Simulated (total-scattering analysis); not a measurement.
# Liquid Pd₅₆Pt₄₄: structure factor

600 atoms of liquid Pd₅₆Pt₄₄ at 2080 K were simulated by classical molecular dynamics, EAM universal-3 functions (Foiles, Baskes and Daw, Phys. Rev. B 33, 7983 (1986)). The density is 14.57 g/cm³. All curves are averages over 8.0 ps. How it was made: 600 atoms placed at random at 14.3 g/cm³, melted at 2760 K for 8 ps, cooled at 50 K/ps. Whether it lies above its melting point isn't tested.

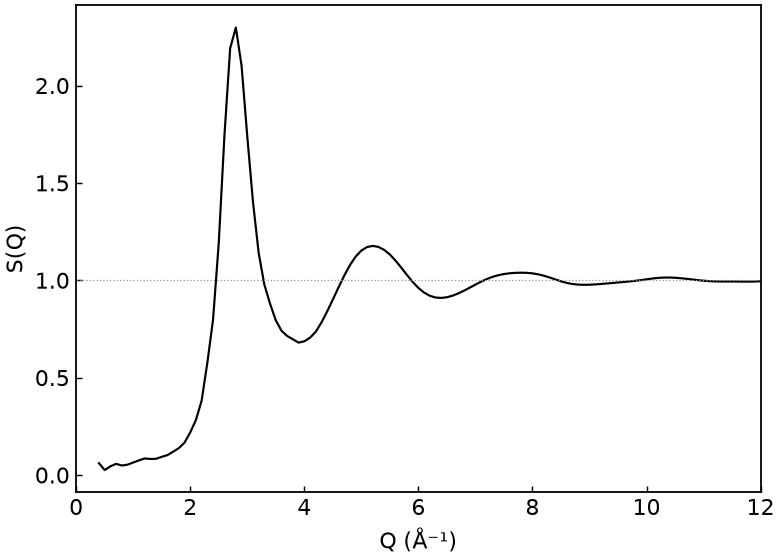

S(Q) has its highest peak at Q = 2.78 Å⁻¹, where it reaches about 2.3. The neutron curve nearly falls on the X-ray one that is drawn, because the pairs have nearly the same weights for both. The nearest neighbours lie 2.61 Å apart. Another peak follows at 5.2 Å⁻¹.

Run time: 24 s on 1 thread of Intel Xeon 6975P-C (Granite Rapids), shared host (LAMMPS, dynamics of 49188 steps in all, Pd167Pt133, 600 atoms).
